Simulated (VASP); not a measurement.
# InSb under strain, part 2 of 3

Aim: follow the gap and pressure of InSb through compression, expansion and shear. All runs use LDA. Left out of this account: 1 further run (self-consistent run: a reference on another mesh). The start is a cell from a database of measured crystal structures.

VASP 6.6.1; LDA; plane waves and PAW (In_d, Sb).

Still holding for the runs below: Spin-orbit coupling is off here; with elements this heavy it splits and shifts levels by tenths of an eV or more.

So far. Step 2 (Bands, cell as listed): There is no gap at this level. Step 3 (Bands, volume times 1.04): There is no gap at this level: valence and conduction bands touch or overlap by little. The pressure is -2.11 GPa.

## 4. Bands, volume times 1.08

The cell is expanded evenly, with fractional positions held.

Contents of INCAR:

```
SYSTEM = InSb
PREC = Accurate
ENCUT = 400
EDIFF = 1E-06
NELM = 100
ISMEAR = -1
SIGMA = 0.05
LREAL = .FALSE.
ALGO = Normal
GGA = CA
NBANDS = 21
LORBIT = 11
LWAVE = .FALSE.
LCHARG = .FALSE.
KPAR = 2
```

Contents of POSCAR:

```
InSb
1.0
    0.0000000000      3.3232698533      3.3232698533
    3.3232698533      0.0000000000      3.3232698533
    3.3232698533      3.3232698533      0.0000000000
In Sb
1 1
Direct
    0.0000000000      0.0000000000      0.0000000000
    0.2500000000      0.2500000000      0.2500000000
```

Contents of KPOINTS:

```
Automatic mesh
0
Gamma
10 10 10
0 0 0
```

Contents of KPOINTS_OPT:

```
Line mode
16
Line-mode
Reciprocal
  0.00000000   0.00000000   0.00000000 GAMMA
  0.50000000   0.00000000   0.50000000 X

  0.50000000   0.00000000   0.50000000 X
  0.50000000   0.25000000   0.75000000 W

  0.50000000   0.25000000   0.75000000 W
  0.37500000   0.37500000   0.75000000 K

  0.37500000   0.37500000   0.75000000 K
  0.00000000   0.00000000   0.00000000 GAMMA

  0.00000000   0.00000000   0.00000000 GAMMA
  0.50000000   0.50000000   0.50000000 L

  0.50000000   0.50000000   0.50000000 L
  0.62500000   0.25000000   0.62500000 U

  0.62500000   0.25000000   0.62500000 U
  0.50000000   0.25000000   0.75000000 W

  0.50000000   0.25000000   0.75000000 W
  0.50000000   0.50000000   0.50000000 L

  0.50000000   0.50000000   0.50000000 L
  0.37500000   0.37500000   0.75000000 K

  0.62500000   0.25000000   0.62500000 U
  0.50000000   0.00000000   0.50000000 X
```

The projector-augmented-wave data sets are In_d and Sb (LDA family, release 64).

The run is started by

```sh
mpirun -np 2 vasp_std
```

The log of the run:

```text
[... set-up lines as in an earlier step ...]
 entering main loop
       N       E                     dE             d eps       ncg     rms          rms(c)
DAV:   1     0.118695092565E+03    0.11870E+03   -0.63635E+03  1979   0.685E+02
DAV:   2     0.152463313880E+01   -0.11717E+03   -0.11130E+03  2104   0.221E+02
DAV:   3    -0.796992173621E+01   -0.94946E+01   -0.94292E+01  2400   0.648E+01
DAV:   4    -0.826869584432E+01   -0.29877E+00   -0.29859E+00  2363   0.125E+01
DAV:   5    -0.828579737018E+01   -0.17102E-01   -0.17101E-01  2953   0.268E+00    0.382E+00
DAV:   6    -0.817359304125E+01    0.11220E+00   -0.11207E-01  2920   0.427E+00    0.217E+00
DAV:   7    -0.814840372313E+01    0.25189E-01   -0.44380E-02  2817   0.155E+00    0.486E-01
DAV:   8    -0.814668329695E+01    0.17204E-02   -0.58828E-03  2585   0.689E-01    0.250E-01
DAV:   9    -0.814677075788E+01   -0.87461E-04   -0.59317E-04  2406   0.157E-01    0.752E-02
DAV:  10    -0.814677044440E+01    0.31348E-06   -0.30933E-05  2364   0.312E-02    0.318E-02
DAV:  11    -0.814677350638E+01   -0.30620E-05   -0.58710E-06  2413   0.261E-02    0.232E-02
DAV:  12    -0.814677318880E+01    0.31758E-06   -0.53149E-07  1823   0.413E-03
   1 F= -.81467732E+01 E0= -.81465504E+01  d E =-.445608E-03
 Start KPOINTS_OPT (optional k-point list driver)
k-point batch [1-47\160]
       N       E                     dE             ncg
DAV:   1     0.928626319741E+03   -0.18805E+05     1987
DAV:   2    -0.448437120601E+04   -0.54130E+04     2064
DAV:   3    -0.493328951407E+04   -0.44892E+03     2548
DAV:   4    -0.494690526887E+04   -0.13616E+02     2451
DAV:   5    -0.494762512825E+04   -0.71986E+00     2853
DAV:   6    -0.494763721751E+04   -0.12089E-01     2511
DAV:   7    -0.494763759776E+04   -0.38025E-03     2888
DAV:   8    -0.494763760224E+04   -0.44737E-05     2116
DAV:   9    -0.494763760253E+04   -0.29221E-06     1555
[...]
k-point batch [142-160\160]
       N       E                     dE             ncg
DAV:   1     0.131135797725E+05   -0.90659E+04      803
DAV:   2     0.108952984913E+05   -0.22183E+04      866
DAV:   3     0.107145390590E+05   -0.18076E+03     1050
DAV:   4     0.107092849960E+05   -0.52541E+01     1006
DAV:   5     0.107090216728E+05   -0.26332E+00     1115
DAV:   6     0.107090174474E+05   -0.42253E-02     1031
DAV:   7     0.107090172890E+05   -0.15845E-03     1142
DAV:   8     0.107090172870E+05   -0.19808E-05      913
DAV:   9     0.107090172869E+05   -0.12990E-06      648
```

Run time: 61 s. Hardware: 2 MPI ranks of AMD EPYC 7R43, shared host; peak memory 0.34 GiB.

From OUTCAR (step 4):

```text
  LATTYP: Found a face centered cubic cell.
 ALAT       =     6.6465397066

The static configuration has the point symmetry T_d .

 Found     47 irreducible k-points:

   dimension x,y,z NGX =    32 NGY =   32 NGZ =   32
   dimension x,y,z NGXF=    64 NGYF=   64 NGZF=   64

   ENCUT  =  400.0 eV  29.40 Ry    5.42 a.u.   7.66  7.66  7.66*2*pi/ulx,y,z

   NELECT =      18.0000    total number of electrons

 E-fermi :   4.1779

 k-point     1 :       0.0000    0.0000    0.0000
  band No.  band energies     occupation
    ...
      6      -6.2064      2.00000
      7       3.3145      2.00000
      8       4.1071      1.60983
      9       4.1071      1.60983
     10       4.1071      1.60983
     11       7.0202      0.00000
     12       7.0202      0.00000
     13       7.0202      0.00000
     14       9.5572      0.00000
     15      12.2169      0.00000
    ...

 k-point     2 :       0.1000    0.0000    0.0000
  band No.  band energies     occupation
    ...
      5     -10.2334      2.00000
      6      -6.1252      2.00000
      7       2.4006      2.00000
      8       3.9841      1.95938
      9       3.9841      1.95938
     10       4.6378      0.00020
     11       7.1635      0.00000
     12       7.1947      0.00000
     13       7.1947      0.00000
     14      10.0671      0.00000
    ...

  Total       -1.5325054     -1.5325054     -1.5325054      0.0000000     -0.0000000      0.0000000
  in kB      -33.4492037    -33.4492037    -33.4492037      0.0000000     -0.0000000      0.0000000
  external PRESSURE =     -33.4492037 kB  Pullay stress =       0.0000000 kB

  energy-cutoff  :      400.00
  volume of cell :       73.41
      direct lattice vectors                 reciprocal lattice vectors
     0.000000000  3.323269853  3.323269853    -0.150454228  0.150454228  0.150454228
     3.323269853  0.000000000  3.323269853     0.150454228 -0.150454228  0.150454228
     3.323269853  3.323269853  0.000000000     0.150454228  0.150454228 -0.150454228

 POSITION                                       TOTAL-FORCE (eV/Angst)
 -----------------------------------------------------------------------------------
      0.00000      0.00000      0.00000         0.000000      0.000000     -0.000000
      1.66163      1.66163      1.66163        -0.000000     -0.000000      0.000000
 -----------------------------------------------------------------------------------
    total drift:                               -0.000000     -0.000000     -0.000000

  FREE ENERGIE OF THE ION-ELECTRON SYSTEM (eV)
  ---------------------------------------------------
  free  energy   TOTEN  =        -8.1467731888 eV

  energy  without entropy=       -8.1463275809  energy(sigma->0) =       -8.14655038

 total charge
# of ion       s       p       d       tot
------------------------------------------
    1        0.892   0.655   9.856  11.402
    2        1.156   1.289   0.018   2.463
--------------------------------------------------
tot          2.048   1.944   9.873  13.865

[... 3 parts as in an earlier step ...]

[... 6 further parts left out ...]
```

Numbers from this step:

| Property | Result |
| --- | --- |
| free energy (TOTEN) | -8.147 eV |
| energy at zero smearing | -8.147 eV |
| Fermi energy | 4.178 eV |
| pressure | -3.345 GPa |

Electronic bands along the path, in eV, zero at the Fermi level; # counts the bands kept:

```csv
point,#1,#2,#3,#4,#5,#6,#7,#8
Γ,-10.38,-0.86,-0.07,-0.07,-0.07,2.84,2.84,2.84
X,-8.68,-5.74,-2.10,-2.10,1.21,1.30,7.52,7.52
W,-8.66,-5.65,-2.65,-2.52,3.10,3.82,3.90,4.76
K,-8.72,-5.62,-2.88,-1.79,1.49,3.42,5.81,6.04
Γ,-10.38,-0.86,-0.07,-0.07,-0.07,2.84,2.84,2.84
L,-9.20,-5.41,-0.97,-0.97,0.22,3.67,3.67,5.88
U,-8.72,-5.62,-2.88,-1.79,1.49,3.42,5.81,6.04
W,-8.66,-5.65,-2.65,-2.52,3.10,3.82,3.90,4.76
L,-9.20,-5.41,-0.97,-0.97,0.22,3.67,3.67,5.88
K,-8.72,-5.62,-2.88,-1.79,1.49,3.42,5.81,6.04
jump to U,-8.72,-5.62,-2.88,-1.79,1.49,3.42,5.81,6.04
X,-8.68,-5.74,-2.10,-2.10,1.21,1.30,7.52,7.52
```

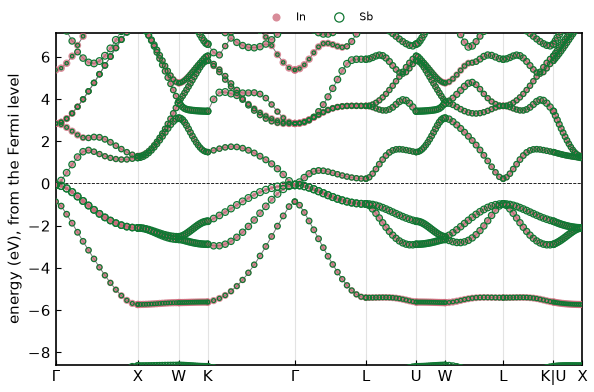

Electronic bands along the path; dots are coloured as in the legend, and their area grows with the weight.

There is no gap at this level: valence and conduction bands touch or overlap by little. The pressure is -3.34 GPa.

## 5. Bands, sheared, principal strains -2.9, +0.5, +2.4 %

The cell is sheared at fixed volume, which lowers its symmetry.

INCAR is that of step 4.

Contents of POSCAR:

```
InSb
1.0
    0.0210990000      3.2442820000      3.2776840000
    3.1772460000     -0.0290620000      3.3278450000
    3.1450830000      3.2622800000      0.0031000000
In Sb
1 1
Direct
    0.0000000000      0.0000000000      0.0000000000
    0.2500000000      0.2500000000      0.2500000000
```

KPOINTS is that of step 4.

Contents of KPOINTS_OPT:

```
Line mode
16
Line-mode
Reciprocal
  0.00000000   0.50000000   0.00000000 X
  0.00000000   0.00000000   0.00000000 GAMMA

  0.00000000   0.00000000   0.00000000 GAMMA
 -0.50000000  -0.50000000  -0.50000000 Y

 -0.50000000   0.00000000  -0.50000000 L
  0.00000000   0.00000000   0.00000000 GAMMA

  0.00000000   0.00000000   0.00000000 GAMMA
  0.00000000   0.00000000   0.50000000 Z

  0.00000000   0.50000000   0.50000000 N
  0.00000000   0.00000000   0.00000000 GAMMA

  0.00000000   0.00000000   0.00000000 GAMMA
 -0.50000000  -0.50000000   0.00000000 M

 -0.50000000   0.00000000   0.00000000 R
  0.00000000   0.00000000   0.00000000 GAMMA
```

The run is started by

```sh
mpirun -np 2 vasp_std
```

The log of the run:

```text
[... set-up lines as in an earlier step ...]
 entering main loop
       N       E                     dE             d eps       ncg     rms          rms(c)
DAV:   1     0.119250689446E+03    0.11925E+03   -0.64295E+03 21347   0.704E+02
DAV:   2     0.142647540264E+01   -0.11782E+03   -0.11157E+03 22137   0.225E+02
DAV:   3    -0.805830490613E+01   -0.94848E+01   -0.94149E+01 26316   0.653E+01
DAV:   4    -0.834467491035E+01   -0.28637E+00   -0.28619E+00 25267   0.120E+01
DAV:   5    -0.836039385563E+01   -0.15719E-01   -0.15718E-01 30970   0.258E+00    0.434E+00
DAV:   6    -0.823452355257E+01    0.12587E+00   -0.11620E-01 31616   0.462E+00    0.246E+00
DAV:   7    -0.820418379920E+01    0.30340E-01   -0.52945E-02 30175   0.180E+00    0.510E-01
DAV:   8    -0.820253245786E+01    0.16513E-02   -0.70362E-03 27990   0.773E-01    0.313E-01
DAV:   9    -0.820260293620E+01   -0.70478E-04   -0.68679E-04 25380   0.161E-01    0.863E-02
DAV:  10    -0.820259909397E+01    0.38422E-05   -0.37134E-05 25905   0.369E-02    0.366E-02
DAV:  11    -0.820260173777E+01   -0.26438E-05   -0.64482E-06 25823   0.298E-02    0.296E-02
DAV:  12    -0.820260130624E+01    0.43154E-06   -0.67712E-07 19469   0.452E-03
   1 F= -.82026013E+01 E0= -.82024583E+01  d E =-.285963E-03
 Start KPOINTS_OPT (optional k-point list driver)
k-point batch [1-112\112]
       N       E                     dE             ncg
DAV:   1     0.165157468206E+05   -0.20960E+05     4750
DAV:   2     0.294851383758E+04   -0.13567E+05     5008
DAV:   3     0.184222640291E+04   -0.11063E+04     5613
DAV:   4     0.180786549192E+04   -0.34361E+02     5544
DAV:   5     0.180591158467E+04   -0.19539E+01     7275
DAV:   6     0.180588848001E+04   -0.23105E-01     5635
DAV:   7     0.180588756343E+04   -0.91658E-03     7337
DAV:   8     0.180588755530E+04   -0.81303E-05     4291
DAV:   9     0.180588755459E+04   -0.71256E-06     3922
```

Elapsed: 3.4 min, on 2 MPI ranks; peak memory 1.4 GiB; 6.7 min of CPU time.

OUTCAR, selected parts (step 5):

```text
   k-points           NKPTS =    504   k-points in BZ     NKDIM =    504   number of bands    NBANDS=     21

   ENCUT  =  400.0 eV  29.40 Ry    5.42 a.u.   7.52  7.50  7.39*2*pi/ulx,y,z

   NELECT =      18.0000    total number of electrons

 E-fermi :   5.0016

 k-point     1 :       0.0000    0.0000    0.0000
  band No.  band energies     occupation
    ...
      6      -5.8793      2.00000
      7       4.5058      1.99990
      8       4.7956      1.96801
      9       4.8593      1.89033
     10       5.0257      0.76399
     11       7.6803      0.00000
     12       7.8205      0.00000
     13       7.9467      0.00000
     14      10.4397      0.00000
     15      12.8463      0.00000
    ...

  Total        0.0968161     -0.3104987     -0.4560042      0.0572876      0.2825924     -0.3313760
  in kB        2.2822065     -7.3192635    -10.7492069      1.3504168      6.6614393     -7.8113944
  external PRESSURE =      -5.2620880 kB  Pullay stress =       0.0000000 kB

 POSITION                                       TOTAL-FORCE (eV/Angst)
 -----------------------------------------------------------------------------------
      0.00000      0.00000      0.00000        -0.102406      0.118385     -0.014986
      1.58586      1.61938      1.65216         0.102406     -0.118385      0.014986
 -----------------------------------------------------------------------------------
    total drift:                                0.000464     -0.000471      0.000161

  FREE ENERGIE OF THE ION-ELECTRON SYSTEM (eV)
  ---------------------------------------------------
  free  energy   TOTEN  =        -8.2026013062 eV

  energy  without entropy=       -8.2023153428  energy(sigma->0) =       -8.20245832

[... 1 part as in an earlier step ...]

[... 14 further parts left out ...]
```

The path and its labels are those of the sheared lattice, so a letter need not mean the same point as in the unstrained cell.

This step gave:

```yaml
irreducible_k_points: 504
symmetry_operations: 1
free_energy_toten: -8.203 eV
energy_at_zero_smearing: -8.202 eV
fermi_energy: 5.002 eV
pressure: -0.5262 GPa
metallic: no
least_gap_on_mesh_and_path: 0.05720 eV
least_direct_gap_on_mesh_and_path: 0.1664 eV
valence_top_at_k: -0.03333, 0, -0.03333
conduction_bottom_at_k: 0, 0, 0
least_direct_gap_at_k: 0, 0, 0
```

The electronic bands at the labelled points (eV, zero at the valence-band top; v1 is the highest filled band, c1 the lowest empty one):

```csv
point,v4,v3,v2,v1,c1,c2,c3,c4
X,-9.55,-5.72,-1.16,-0.89,0.43,3.65,3.84,5.93
Γ,-10.85,-0.46,-0.17,-0.11,0.06,2.71,2.85,2.98
Y,-9.48,-5.75,-1.21,-0.97,0.32,3.52,3.90,5.89
jump to L,-8.89,-6.09,-2.36,-2.23,1.15,1.31,7.76,7.94
Γ,-10.85,-0.46,-0.17,-0.11,0.06,2.71,2.85,2.98
Z,-9.46,-5.75,-1.24,-0.95,0.32,3.63,3.75,5.87
jump to N,-8.79,-5.93,-2.54,-2.44,0.94,1.08,7.93,7.99
Γ,-10.85,-0.46,-0.17,-0.11,0.06,2.71,2.85,2.98
M,-8.92,-6.14,-2.26,-2.23,1.27,1.32,7.79,7.93
jump to R,-9.42,-5.78,-1.27,-1.01,0.25,3.52,3.83,5.84
Γ,-10.85,-0.46,-0.17,-0.11,0.06,2.71,2.85,2.98
```

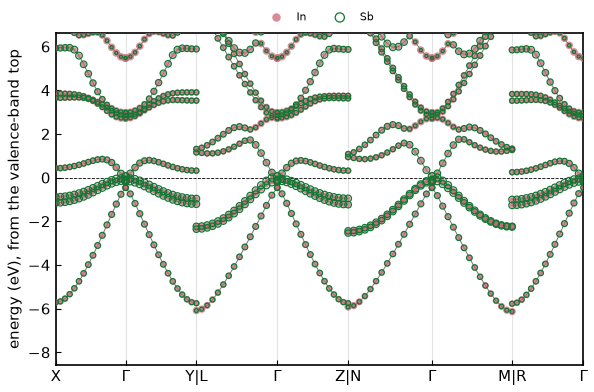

Electronic bands along the path; dots are coloured as in the legend, and their area grows with the weight.

Force by atom:

```csv
atom,x (eV/Å),y (eV/Å),z (eV/Å),size
In1,-0.102,0.118,-0.015,0.157
Sb2,0.102,-0.118,0.015,0.157
```

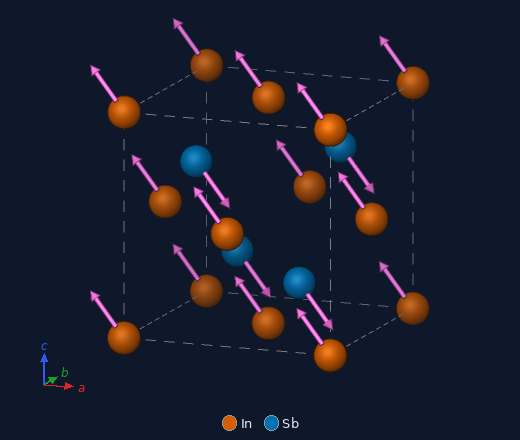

Force as arrows, the longest 0.157 eV/Å. Some periodic images of atoms are drawn too.

The gap is 0.06 eV, indirect. The path differs from that of the listed cell and a band edge lies off the zone's corner points, so the two gaps may rest on unlike samples. A gap this small is not resolved here. The pressure is -0.53 GPa, and the symmetry operations fall from 24 to 1.

(Part 2 of 3 ends here.)

[Lines on the potential files, build, host, timing and source positions are cut from VASP's logs without a mark.]

[Logs are printed without paths, hosts, clocks, repeated set-up lines and the standing remarks that a program may print on its own settings, such as how far it seeks lower states.]

[Hosts, paths, dates, database ids (printed as entryN), source tags and the programs' standing remarks are cut or masked in the printed files.]

[A measured line is paired with the nearest computed mode of its activity, which favours agreement.]

[In band tables of VASP the shares of atoms and orbitals are scaled to a sum of 1 inside the atoms' spheres.]
